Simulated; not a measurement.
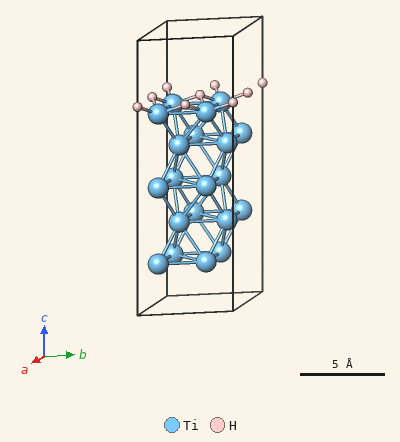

**Figure 1.** The structure as given in the input (ball-and-stick view of the 2 × 2 repeat of the cell, with the vacuum cut short, seen slightly off an axis).

**Ti₅H: geometry relaxation (part 1 of 2)**

The run: geometry relaxation of Ti₅H (slab, 6 atoms in the cell). Method and program: DFT PBE, scalar-relativistic, plane waves, PAW, PAW set soft_1, no spin polarisation.

The structure derives from an entry of the Crystallography Open Database. The input holds or restrains some coordinates.

The program's output
```
Engine: dft, aarch64-unknown-linux-gnu
Pseudopotentials: kind: paw
Pseudopotential: Ti, paw, valence charge 12, recommended cutoff 420 eV (normal), [file]
Pseudopotential: H, paw, valence charge 1, recommended cutoff 420 eV (normal), [file]
Functional definition: PBE
  parameter kappa = 0.804
  parameter beta = 0.06672455060314922
  exchange = pbe_x(kappa = kappa, mu = beta*pi^2/3)
  correlation = pbe_c(beta = beta)
Crystal: 6 atoms, lattice volume = 184.750 Å³
Basis set: ecut = 420 eV, 3563 PW (Γ), exchange–correlation on 40×40×360 points (8 copies of the dense FFT grid, shifted against one another)
Bands: 37, of which v1, the nominal top of the filled ones, is band 31 counted from 1 (30 counted from 0)
Symmetry: 6 space group operations
Space group: P3m1 (ITA 156), of the structure as read, at distance tolerance 5.7e-5 Å
k-points: 12 of 81 (time reversal used)
Non-local potential: Ti, projectors of the file, l = 0: 3, l = 1: 2, l = 2: 3, l = 3: 1
Non-local potential: H, projectors of the file, l = 0: 2, l = 1: 1
PAW form: soft (Blöchl's): semilocal exchange-correlation on the pseudo side does not see the compensation charge
PAW one-centre angular grid: Ti, 590 points (default); XC on 64 Gauss nodes
PAW one-centre angular grid: H, 110 points (default); XC on 64 Gauss nodes
Initial density: superposition of atomic densities (neutral atoms: chi_scale 0, normalization atom)
Initial wavefunctions: pseudopotential atomic-orbital guess
Functional: x = pbe(κ = 0.804, μ = 0.2195149727645171), c = pbe(β = 0.06672455060314922)
SCF iter   1: F=—  HF=-12516.998316 eV  |F-HF|=—  |Δ(HF+E_count)|=         —  Δρ=5.94e-2  dr2=7.75e1  ethr=3.10e-3  p=-0.000 e·Å  D=-1.73e-6 V/Å  ΔV_dip=0.00 eV  dr2_dipole=2.89e1  V_vac-E_F(+/−)=8.24/8.24 eV  ⟨swp⟩=9.4  Hψ=2187  notcnv=0
efield: sawtooth ramp at fractional position 0.8421 (placed from the atoms, in the widest stretch of the axis that holds none; the zero of the levels goes with the place), width 0.0400; the density the first Hamiltonian is built on has a dipole p = -0.000 e·Å; the dipole correction subtracts the counter field D = -1.73e-6 V/Å, which shifts the + side's vacuum level by +0.00 eV against the − side's; the planar-averaged density in the ramp window peaks in size at 3.2e-6 e/Å³
preconditioner: auto → LDOS  [metal: Δε(μ)=0.008 eV  Ē_g=3.061 eV  σ=0.100 eV  W_gap=0.04  n_scr=16 (ndim 8)  ℏωp=12.5 eV  f_vac=0.449  D(μ)=7.21/eV (n_scr^D=62)  β→1.0]
SCF iter   2: F=—  HF=-12525.484112 eV  |F-HF|=—  |Δ(HF+E_count)|=    8.49e0  Δρ=1.18e-1  dr2=8.65e2  ethr=3.10e-3  p=-0.328 e·Å  D=-3.22e-1 V/Å  ΔV_dip=7.95 eV  dr2_dipole=7.17e2  V_vac-E_F(+/−)=4.51/-3.44 eV  ⟨swp⟩=13.8  Hψ=3818  notcnv=0  defer=6  recentre
SCF iter   3: F=—  HF=-12514.618657 eV  |F-HF|=—  |Δ(HF+E_count)|=    1.09e1  Δρ=3.96e-2  dr2=4.61e1  ethr=3.10e-3  p=-0.035 e·Å  D=-3.47e-2 V/Å  ΔV_dip=0.86 eV  dr2_dipole=1.81e1  V_vac-E_F(+/−)=7.62/6.80 eV  ⟨swp⟩=11.1  Hψ=2409  notcnv=0  defer=3
SCF iter   4: F=—  HF=-12513.719618 eV  |F-HF|=—  |Δ(HF+E_count)|=   8.99e-1  Δρ=1.38e-2  dr2=1.87e0  ethr=3.10e-3  p=0.354 e·Å  D=3.46e-1 V/Å  ΔV_dip=-8.56 eV  dr2_dipole=4.48e-4  V_vac-E_F(+/−)=5.00/13.49 eV  ⟨swp⟩=6.3  Hψ=1008  notcnv=0  defer=8
SCF iter   5: F=—  HF=-12513.380450 eV  |F-HF|=—  |Δ(HF+E_count)|=   3.39e-1  Δρ=1.04e-2  dr2=2.60e0  ethr=3.07e-3  p=0.181 e·Å  D=1.77e-1 V/Å  ΔV_dip=-4.38 eV  dr2_dipole=4.79e-1  V_vac-E_F(+/−)=4.49/8.83 eV  ⟨swp⟩=2.7  Hψ=714  notcnv=0  defer=6
SCF iter   6: F=—  HF=-12513.311071 eV  |F-HF|=—  |Δ(HF+E_count)|=   6.94e-2  Δρ=7.01e-3  dr2=5.52e-1  ethr=3.07e-3  p=-0.122 e·Å  D=-1.20e-1 V/Å  ΔV_dip=2.96 eV  dr2_dipole=6.15e-1  V_vac-E_F(+/−)=4.30/1.37 eV  ⟨swp⟩=2.9  Hψ=697  notcnv=1  defer=8
SCF iter   7: F=—  HF=-12513.398428 eV  |F-HF|=—  |Δ(HF+E_count)|=   8.74e-2  Δρ=3.57e-3  dr2=3.62e-1  ethr=9.04e-4  p=-0.165 e·Å  D=-1.61e-1 V/Å  ΔV_dip=3.98 eV  dr2_dipole=2.90e-1  V_vac-E_F(+/−)=3.80/-0.14 eV  ⟨swp⟩=2.9  Hψ=695  notcnv=0  defer=10
SCF iter   8: F=—  HF=-12513.280705 eV  |F-HF|=—  |Δ(HF+E_count)|=   1.18e-1  Δρ=1.51e-3  dr2=6.12e-2  ethr=5.94e-4  p=-0.048 e·Å  D=-4.74e-2 V/Å  ΔV_dip=1.17 eV  dr2_dipole=8.69e-2  V_vac-E_F(+/−)=3.97/2.82 eV  ⟨swp⟩=2.2  Hψ=566  notcnv=0  defer=7
SCF iter   9: F=—  HF=-12513.267990 eV  |F-HF|=—  |Δ(HF+E_count)|=   1.27e-2  Δρ=6.68e-4  dr2=1.29e-2  ethr=1.00e-4  p=0.015 e·Å  D=1.45e-2 V/Å  ΔV_dip=-0.36 eV  dr2_dipole=6.38e-3  V_vac-E_F(+/−)=3.98/4.34 eV  ⟨swp⟩=2.9  Hψ=596  notcnv=0  defer=8
SCF iter  10: F=—  HF=-12513.267969 eV  |F-HF|=—  |Δ(HF+E_count)|=   2.10e-5  Δρ=5.72e-4  dr2=1.30e-3  ethr=2.11e-5  p=0.016 e·Å  D=1.58e-2 V/Å  ΔV_dip=-0.39 eV  dr2_dipole=3.68e-4  V_vac-E_F(+/−)=3.99/4.39 eV  ⟨swp⟩=2.2  Hψ=551  notcnv=0  defer=7
SCF iter  11: F=—  HF=-12513.268092 eV  |F-HF|=—  |Δ(HF+E_count)|=   1.23e-4  Δρ=1.92e-4  dr2=9.00e-4  ethr=2.13e-6  p=0.019 e·Å  D=1.87e-2 V/Å  ΔV_dip=-0.46 eV  dr2_dipole=5.45e-4  V_vac-E_F(+/−)=3.98/4.44 eV  ⟨swp⟩=2.3  Hψ=545  notcnv=0  defer=7
SCF iter  12: F=—  HF=-12513.268122 eV  |F-HF|=—  |Δ(HF+E_count)|=   2.97e-5  Δρ=7.32e-5  dr2=5.62e-5  ethr=1.48e-6  p=0.020 e·Å  D=1.95e-2 V/Å  ΔV_dip=-0.48 eV  dr2_dipole=2.42e-5  V_vac-E_F(+/−)=3.98/4.46 eV  ⟨swp⟩=1.5  Hψ=458  notcnv=0  defer=7
SCF iter  13: F=-12513.268122 eV  HF=-12513.268127 eV  |F-HF|=4.56e-6  |Δ(HF+E_count)|=   5.02e-6  Δρ=3.13e-5  dr2=5.88e-6  ethr=2.56e-8  p=0.019 e·Å  D=1.90e-2 V/Å  ΔV_dip=-0.47 eV  dr2_dipole=2.53e-6  V_vac-E_F(+/−)=3.98/4.45 eV  ⟨swp⟩=17.5  Hψ=2680  notcnv=0
SCF 1 converged in 13 iterations: F = -12513.268122 eV  dr2 = 5.88e-6
  greatest PAW one-centre occupation: 0.999 electrons in one spin orbital (limit 2), on the Ti atom at site 2 (counted from 0), in its partial waves of l = 0
relax step   1: F+E_penalty+E_count = -12513.26812229 eV  Δ(F+E_penalty+E_count) = +0.000e0 eV  max|allowed force component| = 1.095e0 eV/Å  Δτ_max = 0.0000 Å  (13 SCF iters, dr2 threshold 1.56e-5 eV, accepted)
Initial density: handed on by an earlier stage of this run
Initial wavefunctions: those handed on with the density
iter 1 solved again at ethr=1.38e-3 eV; its pass at ethr=3.10e-3 eV (dr2=8.42e-1 eV) is discarded
SCF iter   1: F=—  HF=-12513.455912 eV  |F-HF|=—  |Δ(HF+E_count)|=         —  Δρ=9.10e-3  dr2=6.84e-1  ethr=1.38e-3  p=0.019 e·Å  D=1.90e-2 V/Å  ΔV_dip=-0.47 eV  dr2_dipole=2.46e-1  V_vac-E_F(+/−)=3.97/4.44 eV  ⟨swp⟩=1.0  Hψ=1382  notcnv=0  defer=4
efield: sawtooth ramp at fractional position 0.8421 (handed on by an earlier solve), width 0.0400; the density the first Hamiltonian is built on has a dipole p = 0.019 e·Å; the dipole correction subtracts the counter field D = 1.90e-2 V/Å, which shifts the + side's vacuum level by -0.47 eV against the − side's; the planar-averaged density in the ramp window peaks in size at 5.5e-6 e/Å³
preconditioner: auto → LDOS  [metal: Δε(μ)=0.013 eV  Ē_g=2.543 eV  σ=0.100 eV  W_gap=0.08  n_scr=16 (ndim 8)  ℏωp=12.5 eV  f_vac=0.463  D(μ)=8.39/eV (n_scr^D=88)  β→1.0]
SCF iter   2: F=—  HF=-12513.439644 eV  |F-HF|=—  |Δ(HF+E_count)|=   1.63e-2  Δρ=6.19e-3  dr2=3.14e-1  ethr=1.12e-3  p=0.001 e·Å  D=1.46e-3 V/Å  ΔV_dip=-0.04 eV  dr2_dipole=4.35e-2  V_vac-E_F(+/−)=4.41/4.44 eV  ⟨swp⟩=2.4  Hψ=731  notcnv=0  defer=4
SCF iter   3: F=—  HF=-12513.428507 eV  |F-HF|=—  |Δ(HF+E_count)|=   1.11e-2  Δρ=2.25e-3  dr2=3.32e-2  ethr=5.16e-4  p=0.009 e·Å  D=8.70e-3 V/Å  ΔV_dip=-0.22 eV  dr2_dipole=2.27e-3  V_vac-E_F(+/−)=4.23/4.44 eV  ⟨swp⟩=2.2  Hψ=611  notcnv=0  defer=4
SCF iter   4: F=—  HF=-12513.427292 eV  |F-HF|=—  |Δ(HF+E_count)|=   1.21e-3  Δρ=2.18e-4  dr2=9.70e-5  ethr=5.44e-5  p=0.010 e·Å  D=1.01e-2 V/Å  ΔV_dip=-0.25 eV  dr2_dipole=1.83e-7  V_vac-E_F(+/−)=4.19/4.44 eV  ⟨swp⟩=1.9  Hψ=492  notcnv=0  defer=5
SCF iter   5: F=-12513.427256 eV  HF=-12513.427265 eV  |F-HF|=9.32e-6  |Δ(HF+E_count)|=   2.71e-5  Δρ=7.20e-5  dr2=1.68e-5  ethr=1.23e-7  p=0.010 e·Å  D=1.01e-2 V/Å  ΔV_dip=-0.25 eV  dr2_dipole=1.70e-9  V_vac-E_F(+/−)=4.19/4.44 eV  ⟨swp⟩=11.6  Hψ=2123  notcnv=0
SCF 2 converged in 5 iterations: F = -12513.427256 eV  dr2 = 1.68e-5
relax step   2: F+E_penalty+E_count = -12513.42725580 eV  Δ(F+E_penalty+E_count) = -1.591e-1 eV  max|allowed force component| = 5.060e-1 eV/Å  Δτ_max = 0.1950 Å  (5 SCF iters, dr2 threshold 7.49e-5 eV, accepted)
iter 1 solved again at ethr=1.14e-3 eV; its pass at ethr=3.10e-3 eV (dr2=6.94e-1 eV) is discarded
SCF iter   1: F=—  HF=-12513.484478 eV  |F-HF|=—  |Δ(HF+E_count)|=         —  Δρ=7.90e-3  dr2=5.82e-1  ethr=1.14e-3  p=0.010 e·Å  D=1.01e-2 V/Å  ΔV_dip=-0.25 eV  dr2_dipole=2.14e-1  V_vac-E_F(+/−)=4.18/4.43 eV  ⟨swp⟩=1.0  Hψ=1363  notcnv=0  defer=5
efield: sawtooth ramp at fractional position 0.8421 (handed on by an earlier solve), width 0.0400; the density the first Hamiltonian is built on has a dipole p = 0.010 e·Å; the dipole correction subtracts the counter field D = 1.01e-2 V/Å, which shifts the + side's vacuum level by -0.25 eV against the − side's; the planar-averaged density in the ramp window peaks in size at 3.9e-6 e/Å³
preconditioner: auto → LDOS  [metal: Δε(μ)=0.014 eV  Ē_g=2.520 eV  σ=0.100 eV  W_gap=0.08  n_scr=16 (ndim 8)  ℏωp=12.5 eV  f_vac=0.460  D(μ)=8.55/eV (n_scr^D=88)  β→1.0]
SCF iter   2: F=—  HF=-12513.470947 eV  |F-HF|=—  |Δ(HF+E_count)|=   1.35e-2  Δρ=5.38e-3  dr2=2.13e-1  ethr=9.54e-4  p=-0.014 e·Å  D=-1.40e-2 V/Å  ΔV_dip=0.35 eV  dr2_dipole=1.83e-2  V_vac-E_F(+/−)=4.78/4.44 eV  ⟨swp⟩=2.4  Hψ=725  notcnv=0  defer=5
SCF iter   3: F=—  HF=-12513.461185 eV  |F-HF|=—  |Δ(HF+E_count)|=   9.76e-3  Δρ=1.83e-3  dr2=1.94e-2  ethr=3.49e-4  p=-0.002 e·Å  D=-2.39e-3 V/Å  ΔV_dip=0.06 eV  dr2_dipole=1.99e-3  V_vac-E_F(+/−)=4.49/4.44 eV  ⟨swp⟩=2.1  Hψ=621  notcnv=0  defer=5
SCF iter   4: F=—  HF=-12513.460422 eV  |F-HF|=—  |Δ(HF+E_count)|=   7.63e-4  Δρ=2.01e-4  dr2=1.60e-4  ethr=3.18e-5  p=-0.002 e·Å  D=-1.60e-3 V/Å  ΔV_dip=0.04 eV  dr2_dipole=1.23e-6  V_vac-E_F(+/−)=4.47/4.44 eV  ⟨swp⟩=2.0  Hψ=506  notcnv=0  defer=5
SCF iter   5: F=—  HF=-12513.460404 eV  |F-HF|=—  |Δ(HF+E_count)|=   1.81e-5  Δρ=5.81e-5  dr2=1.32e-5  ethr=2.62e-8  p=-0.002 e·Å  D=-1.78e-3 V/Å  ΔV_dip=0.04 eV  dr2_dipole=2.87e-8  V_vac-E_F(+/−)=4.48/4.44 eV  ⟨swp⟩=10.0  Hψ=2385  notcnv=0
SCF iter   6: F=-12513.460406 eV  HF=-12513.460407 eV  |F-HF|=1.85e-7  |Δ(HF+E_count)|=   2.61e-6  Δρ=1.92e-5  dr2=1.25e-6  ethr=2.16e-8  p=-0.002 e·Å  D=-1.65e-3 V/Å  ΔV_dip=0.04 eV  dr2_dipole=1.16e-9  V_vac-E_F(+/−)=4.48/4.44 eV  ⟨swp⟩=3.1  Hψ=1661  notcnv=0
SCF 3 converged in 6 iterations: F = -12513.460406 eV  dr2 = 1.25e-6
relax step   3: F+E_penalty+E_count = -12513.46040644 eV  Δ(F+E_penalty+E_count) = -3.315e-2 eV  max|allowed force component| = 1.507e-1 eV/Å  Δτ_max = 0.1829 Å  (6 SCF iters, dr2 threshold 1.60e-5 eV, accepted)
SCF iter   1: F=—  HF=-12513.464893 eV  |F-HF|=—  |Δ(HF+E_count)|=         —  Δρ=1.87e-3  dr2=3.28e-2  ethr=5.97e-4  p=-0.002 e·Å  D=-1.65e-3 V/Å  ΔV_dip=0.04 eV  dr2_dipole=1.21e-2  V_vac-E_F(+/−)=4.48/4.44 eV  ⟨swp⟩=1.8  Hψ=708  notcnv=0
efield: sawtooth ramp at fractional position 0.8421 (handed on by an earlier solve), width 0.0400; the density the first Hamiltonian is built on has a dipole p = -0.002 e·Å; the dipole correction subtracts the counter field D = -1.65e-3 V/Å, which shifts the + side's vacuum level by +0.04 eV against the − side's; the planar-averaged density in the ramp window peaks in size at 2.1e-6 e/Å³
preconditioner: auto → LDOS  [metal: Δε(μ)=0.022 eV  Ē_g=2.535 eV  σ=0.100 eV  W_gap=0.12  n_scr=16 (ndim 8)  ℏωp=12.5 eV  f_vac=0.461  D(μ)=8.66/eV (n_scr^D=100)  β→1.0]
SCF iter   2: F=—  HF=-12513.463811 eV  |F-HF|=—  |Δ(HF+E_count)|=   1.08e-3  Δρ=1.08e-3  dr2=8.87e-3  ethr=5.38e-5  p=0.004 e·Å  D=3.45e-3 V/Å  ΔV_dip=-0.09 eV  dr2_dipole=2.87e-4  V_vac-E_F(+/−)=4.35/4.44 eV  ⟨swp⟩=2.0  Hψ=610  notcnv=0
SCF iter   3: F=—  HF=-12513.463522 eV  |F-HF|=—  |Δ(HF+E_count)|=   2.89e-4  Δρ=4.59e-4  dr2=1.61e-3  ethr=1.45e-5  p=0.002 e·Å  D=1.67e-3 V/Å  ΔV_dip=-0.04 eV  dr2_dipole=3.65e-4  V_vac-E_F(+/−)=4.39/4.44 eV  ⟨swp⟩=2.0  Hψ=555  notcnv=0
SCF iter   4: F=—  HF=-12513.463481 eV  |F-HF|=—  |Δ(HF+E_count)|=   4.09e-5  Δρ=7.50e-5  dr2=5.83e-5  ethr=2.64e-6  p=0.001 e·Å  D=1.44e-3 V/Å  ΔV_dip=-0.04 eV  dr2_dipole=2.31e-5  V_vac-E_F(+/−)=4.40/4.44 eV  ⟨swp⟩=1.9  Hψ=482  notcnv=0
SCF iter   5: F=—  HF=-12513.463477 eV  |F-HF|=—  |Δ(HF+E_count)|=   4.07e-6  Δρ=2.16e-5  dr2=4.32e-6  ethr=9.55e-8  p=0.002 e·Å  D=1.54e-3 V/Å  ΔV_dip=-0.04 eV  dr2_dipole=2.21e-6  V_vac-E_F(+/−)=4.40/4.43 eV  ⟨swp⟩=2.0  Hψ=555  notcnv=0
SCF iter   6: F=-12513.463477 eV  HF=-12513.463477 eV  |F-HF|=6.84e-8  |Δ(HF+E_count)|=   2.01e-7  Δρ=4.20e-6  dr2=1.07e-7  ethr=3.31e-9  p=0.002 e·Å  D=1.53e-3 V/Å  ΔV_dip=-0.04 eV  dr2_dipole=2.92e-8  V_vac-E_F(+/−)=4.40/4.43 eV  ⟨swp⟩=8.9  Hψ=1730  notcnv=0
SCF 4 converged in 6 iterations: F = -12513.463477 eV  dr2 = 1.07e-7
relax step   4: F+E_penalty+E_count = -12513.46347740 eV  Δ(F+E_penalty+E_count) = -3.071e-3 eV  max|allowed force component| = 1.638e-2 eV/Å  Δτ_max = 0.0457 Å  (6 SCF iters, dr2 threshold 2.02e-6 eV, accepted)
iter 1 solved again at ethr=1.69e-10 eV; its pass at ethr=3.10e-3 eV (dr2=1.03e-7 eV) is discarded
SCF iter   1: F=—  HF=-12513.463514 eV  |F-HF|=—  |Δ(HF+E_count)|=         —  Δρ=4.14e-6  dr2=1.03e-7  ethr=1.69e-10  p=0.002 e·Å  D=1.53e-3 V/Å  ΔV_dip=-0.04 eV  dr2_dipole=2.81e-8  V_vac-E_F(+/−)=4.40/4.43 eV  ⟨swp⟩=1.3  Hψ=1180  notcnv=0
efield: sawtooth ramp at fractional position 0.8421 (handed on by an earlier solve), width 0.0400; the density the first Hamiltonian is built on has a dipole p = 0.002 e·Å; the dipole correction subtracts the counter field D = 1.53e-3 V/Å, which shifts the + side's vacuum level by -0.04 eV against the − side's; the planar-averaged density in the ramp window peaks in size at 2.9e-6 e/Å³
preconditioner: auto → LDOS  [metal: Δε(μ)=0.002 eV  Ē_g=2.521 eV  σ=0.100 eV  W_gap=0.01  n_scr=16 (ndim 8)  ℏωp=12.5 eV  f_vac=0.461  D(μ)=8.63/eV (n_scr^D=100)  β→1.0]
SCF iter   2: F=-12513.463477 eV  HF=-12513.463478 eV  |F-HF|=3.89e-8  |Δ(HF+E_count)|=   3.68e-5  Δρ=3.33e-6  dr2=5.43e-8  ethr=1.64e-10  p=0.002 e·Å  D=1.55e-3 V/Å  ΔV_dip=-0.04 eV  dr2_dipole=5.06e-9  V_vac-E_F(+/−)=4.40/4.43 eV  ⟨swp⟩=3.0  Hψ=1711  notcnv=0
SCF 5 converged in 2 iterations: F = -12513.463477 eV  dr2 = 5.43e-8
relax step   5: F+E_penalty+E_count = -12513.46347747 eV  Δ(F+E_penalty+E_count) = -6.616e-8 eV  max|allowed force component| = 1.652e-2 eV/Å  Δτ_max = 0.0000 Å  (2 SCF iters, accepted)
```

Timing: the PBE relaxation behind this (6 atoms in its input) took 38 s (wall time) on one thread of Arm Neoverse V2, with a peak memory of 0.38 GiB. The command was `dft run input.yaml --threads 1 --pin off --max-ram 3072MiB --backend cpu --events-out ev --progress --plain --runs-dir out`. The host was shared, and the program was a development build.
